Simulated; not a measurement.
**Run report: CdS, field-gradient calculation**

The run: field-gradient calculation of CdS (I-4m2, 2 atoms in the cell). Method and program: DFT, PBEsol, PAW with the program's default frozen-core files, scalar-relativistic, no spin polarisation.

The structure derives from a Materials Project entry. It belongs to a series of runs on one base structure; here: zz strain of +1 %, PAW files.

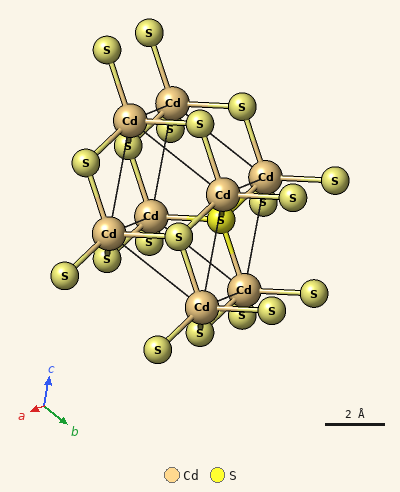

Fig. 1: The structure as given in the input (ball-and-stick view of the reduced cell, seen slightly off an axis; neighbours outside the cell are drawn fainter). Near neighbours in the crystal (not all of them lie inside the picture): Cd has 4 S at 2.56 Å; S has 4 Cd at 2.56 Å.

## Key numbers

- outcome: converged
- space group (tolerance 0.01 Å): I-4m2 (119)
- electrons treated: 26
- free energy: −9070.2065 eV
- Fermi energy: 6.768 eV
- gap on the k-point mesh: 0.92 eV
- pressure: −2.32 GPa
- field gradient V_zz (10²¹ V/m²): Cd −0.32, S 0.20
- largest force (length of the vector): under 0.001 eV/Å
- hardware: 1 thread of Intel Xeon (Granite Rapids), 64 GiB of memory available, shared host
- wall time: 2.9 s
- peak memory: 0.43 GiB

## Notes

Warnings of the run: the field gradients leave out spin–orbit coupling.

## Input file
```yaml
crystal:
  lattice:
    - [0.0, 2.9429534649, 2.9723829996]
    - [2.9429534649, 0.0, 2.9723829996]
    - [2.9429534649, 2.9429534649, 0.0]
  atoms:
    - { symbol: Cd, position: [0.0, 0.0, 0.0] }
    - { symbol: S, position: [0.75, 0.75, 0.75] }
kpoints:
  mp_grid: { grid: [7, 7, 7] }
scf:
  occupations: { method: fermi_dirac, width: 0.02 }
hamiltonian:
  xc: pbesol
  pseudopotentials: { kind: paw }
output:
  forces: true
  stress: true
  eigenvalues: true
  efg: { contact_densities: true }
  write_density: true
  write_potential: true
  elf: true
  volumetric_format: npy
```

Run as:
```bash
dft run input.yaml --threads 1 --pin off --max-ram 3072MiB --backend cpu --events-out ev --progress --plain --runs-dir out
```

## What the program printed
```
Cd: output.efg is read without spin–orbit coupling, which moves field gradients at and beside such atoms by some per cent and up to a factor of two; PAW files take it under magnetization.noncollinear and magnetization.spin_orbit
Engine: dft, x86_64-unknown-linux-gnu
Pseudopotentials: kind: paw
Pseudopotential: Cd, paw, valence charge 20, recommended cutoff 420 eV (normal), Cd.paw
Pseudopotential: S, paw, valence charge 6, recommended cutoff 420 eV (normal), S.paw
Functional definition: PBEsol
  exchange = pbesol_x
  correlation = pbesol_c
Crystal: 2 atoms, lattice volume = 51.487 Å³
Basis set: ecut = 420 eV, 965 PW (Γ), exchange–correlation on 60×60×60 points (8 copies of the dense FFT grid, shifted against one another)
Bands: 17, of which v1, the nominal top of the filled ones, is band 13 counted from 1 (12 counted from 0)
Symmetry: 8 space group operations
Space group: I-4m2 (ITA 119), of the structure as read, at distance tolerance 3.7e-5 Å
k-points: 40 of 343 (time reversal used)
Non-local potential: Cd, projectors of the file, l = 0: 3, l = 1: 2, l = 2: 2, l = 3: 1
Non-local potential: S, projectors of the file, l = 0: 2, l = 1: 2, l = 2: 2
PAW form: soft (Blöchl's): semilocal exchange-correlation on the pseudo side does not see the compensation charge
PAW frozen core: Cd, regenerated for the run's functional, and the local potential with it (the file was generated under x = pbe(κ = 0.804, μ = 0.2195149727645171), c = pbe(β = 0.06672455060314922))
PAW frozen core: S, regenerated for the run's functional, and the local potential with it (the file was generated under x = pbe(κ = 0.804, μ = 0.2195149727645171), c = pbe(β = 0.06672455060314922))
PAW one-centre angular grid: Cd, 590 points (default); XC on 64 Gauss nodes
PAW one-centre angular grid: S, 110 points (default); XC on 64 Gauss nodes
Initial density: superposition of atomic densities (neutral atoms: chi_scale 0, normalization atom), corrected by the library's trained network
Initial wavefunctions: pseudopotential atomic-orbital guess
Functional: x = pbesol(κ = 0.804, μ = 0.12345679012345678), c = pbesol(β = 0.046)
SCF iter   1: F=—  HF=-9070.212174 eV  |F-HF|=—  |Δ(HF+E_count)|=         —  Δρ=5.25e-3  dr2=1.98e-2  ethr=1.77e-3  ⟨swp⟩=5.9  Hψ=3499  notcnv=0
preconditioner: auto → none  [insulator: Δε(μ)=0.845 eV  Ē_g=12.068 eV  σ=0.020 eV  W_gap=1.00  n_scr=14 (ndim 8)  ℏωp=22.0 eV  f_vac=0.138  D(μ)=0.00/eV (n_scr^D=0)  ε∞_Penn≈4.3]
SCF iter   2: F=—  HF=-9070.206547 eV  |F-HF|=—  |Δ(HF+E_count)|=   5.63e-3  Δρ=1.11e-3  dr2=4.30e-4  ethr=7.61e-5  ⟨swp⟩=2.6  Hψ=1525  notcnv=0
SCF iter   3: F=—  HF=-9070.206475 eV  |F-HF|=—  |Δ(HF+E_count)|=   7.16e-5  Δρ=5.01e-4  dr2=6.94e-5  ethr=1.65e-6  ⟨swp⟩=2.0  Hψ=1040  notcnv=0
SCF iter   4: F=—  HF=-9070.206459 eV  |F-HF|=—  |Δ(HF+E_count)|=   1.62e-5  Δρ=2.30e-4  dr2=2.20e-5  ethr=2.67e-7  ⟨swp⟩=2.0  Hψ=1000  notcnv=0
SCF iter   5: F=—  HF=-9070.206457 eV  |F-HF|=—  |Δ(HF+E_count)|=   2.64e-6  Δρ=1.86e-5  dr2=1.29e-7  ethr=8.47e-8  ⟨swp⟩=2.2  Hψ=1013  notcnv=0
SCF iter   6: F=-9070.206457 eV  HF=-9070.206457 eV  |F-HF|=8.15e-9  |Δ(HF+E_count)|=   1.62e-7  Δρ=4.82e-6  dr2=7.00e-9  ethr=3.85e-10  ⟨swp⟩=9.0  Hψ=4413  notcnv=0
SCF 1 converged in 6 iterations: F = -9070.206457 eV  dr2 = 7.00e-9
  greatest PAW one-centre occupation: 1.000 electrons in one spin orbital (limit 2), on the Cd atom at site 0 (counted from 0), in its partial waves of l = 0
```

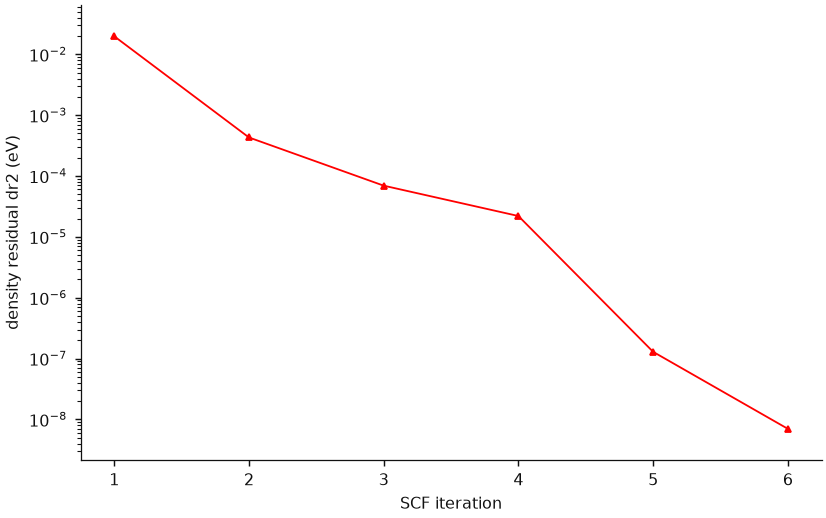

Fig. 2: Convergence of the self-consistent field: density residual dr2 against the SCF iteration. The residual falls at every step.

```
SCF converged after 6 iterations
Free energy (F): -9070.206457 eV
Harris-Foulkes:  -9070.206457 eV  (|F-HF|=8.15e-9)
Internal energy: -9070.206457 eV  (E = F + TS)
E sigma→0 (E₀):  -9070.206457 eV
Fermi energy:    6.768098 eV
--- Per-component energies (eV) ---
  E_band       = -519.818432
  E_kinetic    = 610.296788
  E_local      = -4067.756487  (includes V_loc(G=0)·N_el)
  E_nonlocal   = 65.475125
  E_hartree    = 1862.244000
  E_xc         = -270.710912
  E_vxc        = -307.254962  (∫ρ·V_xc dr)
  E_paw        = -4598.346357  (= ΣΔE_a)
  E_vpaw       = -545.071682  (= ΣTr[D̂ρ^β])
  E_aug_tail   = 0.000014  (compensation charges beyond the density's cutoff)
  E_ewald      = -2671.812537
  E_core_change = 0.403909  (= ΣΔE_core)
  E_smearing   = -0.000000  (= −TS)
  E_closure    = 0.000000  (closes the sum)
  Σ components = -9070.206457   (vs F -9070.206457, Δ=0.00e0)
--- Forces (eV/Å), atoms counted from 1 ---
  atom   1  Cd    -0.00000000     0.00000000     0.00000000
  atom   2  S      0.00000000     0.00000000     0.00000000
  max |Σ_I F_I| component: 5.55e-17 eV/Å
--- Stress (GPa, compression-positive) ---
       -2.244366      -0.000000      -0.000000
        0.000000      -2.244366       0.000000
        0.000000       0.000000      -2.467748
  P = ⅓ Tr σ = -2.3188 GPa (-23.188 kbar)
--- PAW observables at the nuclei: V_zz in 10²¹ V/m², potentials from the cell's mean, atoms counted from 1 ---
  atom   1  Cd V_zz =    -0.315331   η = 0.0000   by run symmetry: allowed
            electrostatic potential = -7703.444147 V   contact ρ = 1034373.546297 e/Å³
  atom   2  S  V_zz =    +0.195214   η = 0.0000   by run symmetry: allowed
            electrostatic potential = -1632.852818 V   contact ρ = 19700.002900 e/Å³
--- Band table (eV; the first three rows and the last of 40) ---
  k-point 0: bands = ["-94.8364", "-55.9386", "-55.9386", "-55.9360", "-5.8646", "-1.3066", "-1.3011", "-1.3011", "-0.8661", "-0.8622", "6.2717", "6.3018", "6.3018", "7.2184", "12.7186", "12.7201", "12.7201"]
  k-point 1: bands = ["-94.8364", "-55.9386", "-55.9386", "-55.9360", "-5.7887", "-1.2786", "-1.2746", "-1.2350", "-0.8665", "-0.8637", "5.0548", "6.1326", "6.1565", "8.2275", "12.3887", "12.9533", "12.9640"]
  k-point 2: bands = ["-94.8363", "-55.9388", "-55.9386", "-55.9361", "-5.6169", "-1.2278", "-1.2230", "-0.9898", "-0.8563", "-0.8561", "3.4528", "5.8232", "5.8554", "8.9937", "12.5305", "13.2199", "13.2658"]
  k-point 39: bands = ["-94.8363", "-55.9388", "-55.9388", "-55.9365", "-5.3386", "-1.1006", "-1.0013", "-0.9802", "-0.8006", "-0.4031", "2.4292", "4.1999", "4.6511", "10.1212", "10.9277", "14.8438", "15.9432"]
```

## File rho_z.tsv
```
# z_ang	rho[e/angstrom^3]
# format = dft-planar-average/11
# lattice	0.000000000	2.942953465	2.972383000
# lattice	2.942953465	0.000000000	2.972383000
# lattice	2.942953465	2.942953465	0.000000000
# sites	2
# site	48	0.000000000	0.000000000	0.000000000
# site	16	4.414430197	4.414430197	4.458574499
0.000000	1.483061e0
0.138732	1.384669e0
0.277464	1.174709e0
0.416196	9.060472e-1
0.554929	6.382636e-1
0.693661	4.161431e-1
0.832393	2.590858e-1
0.971125	1.629777e-1
1.109857	1.108107e-1
1.248589	8.494933e-2
1.387322	7.393924e-2
1.526054	7.232034e-2
1.664786	7.781697e-2
1.803518	8.967134e-2
1.942250	1.079716e-1
2.080982	1.328071e-1
2.219715	1.632299e-1
2.358447	1.966249e-1
2.497179	2.291429e-1
2.635911	2.576148e-1
2.774643	2.821071e-1
2.913375	3.072305e-1
3.052107	3.419922e-1
3.190840	3.995083e-1
3.329572	4.955301e-1
3.468304	6.429624e-1
3.607036	8.425468e-1
3.745768	1.074103e0
3.884500	1.294451e0
4.023233	1.447030e0
```

## File v_z.tsv
```
# z_ang	v_es[eV]	v_tot[eV]
# format = dft-planar-average/11
# xc	pbesol
# density_cutoff_ev	1680
# datasets	Cd=:simpson_from_first_knot:soft:shift=-1031266	S=:simpson_from_first_knot:soft:shift=-322627
# lattice	0.000000000	2.942953465	2.972383000
# lattice	2.942953465	0.000000000	2.972383000
# lattice	2.942953465	2.942953465	0.000000000
# sites	2
# site	48	0.000000000	0.000000000	0.000000000
# site	16	4.414430197	4.414430197	4.458574499
0.000000	2.371396e0	-9.230200e0
0.138732	3.011061e0	-8.172236e0
0.277464	3.661886e0	-6.978768e0
0.416196	4.366908e0	-5.633119e0
0.554929	5.128145e0	-4.174300e0
0.693661	5.958257e0	-2.613899e0
0.832393	6.866195e0	-9.806748e-1
0.971125	7.830384e0	6.484540e-1
1.109857	8.768284e0	2.130055e0
1.248589	9.551918e0	3.230218e0
1.387322	1.008828e1	3.851410e0
1.526054	1.040163e1	4.166435e0
1.664786	1.054192e1	4.253083e0
1.803518	1.049826e1	4.016680e0
1.942250	1.024387e1	3.446358e0
2.080982	9.705260e0	2.506530e0
2.219715	8.802463e0	1.132909e0
2.358447	7.589386e0	-5.724941e-1
2.497179	6.270244e0	-2.390009e0
2.635911	5.068987e0	-4.115093e0
2.774643	4.075206e0	-5.659201e0
2.913375	3.186833e0	-7.100280e0
3.052107	2.285960e0	-8.510154e0
3.190840	1.405349e0	-9.820336e0
3.329572	6.608586e-1	-1.089369e1
3.468304	1.751645e-1	-1.159854e1
3.607036	5.294320e-2	-1.185809e1
3.745768	3.362540e-1	-1.165500e1
3.884500	9.388249e-1	-1.105573e1
4.023233	1.670711e0	-1.020443e1
```

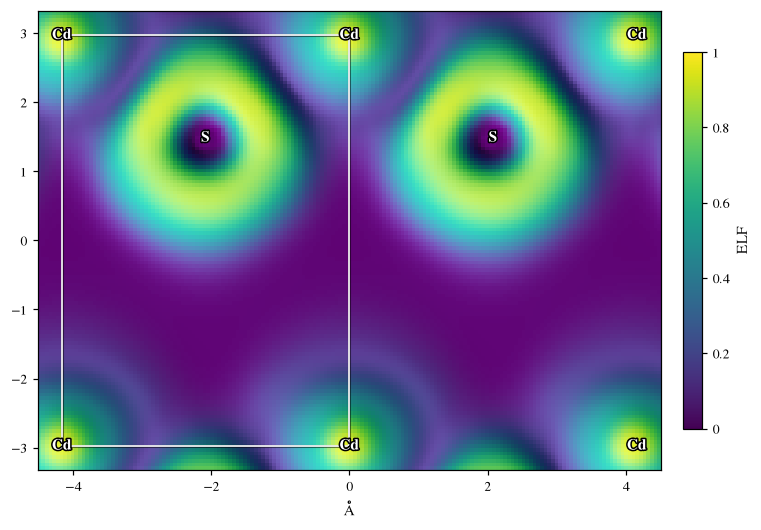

Fig. 3: Electron localisation function on the (010) plane of the conventional cell. Cd–S (2.56 Å): the ELF is about 0.35 at the midpoint. The strong features right at Cd lie inside the PAW spheres (semicore, d or f shells) and say nothing about bonding. The fields are those of the smooth PAW valence density.

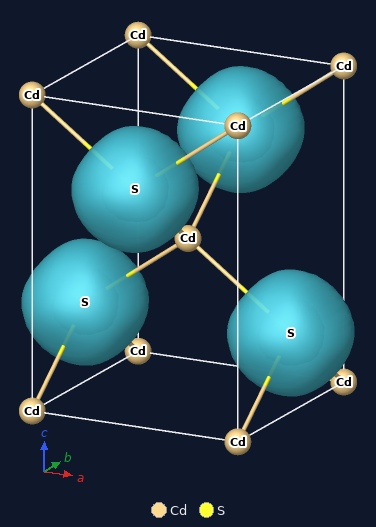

Fig. 4: Isosurface of the electron localisation function at 0.75 (cyan), seen slightly off an axis. Core shells and regions of very low density are left out. Sticks mark near contacts. The outline is the cell set on symmetry axes. Profiles from the grid: Cd–S (2.56 Å): the ELF is about 0.35 at the midpoint.
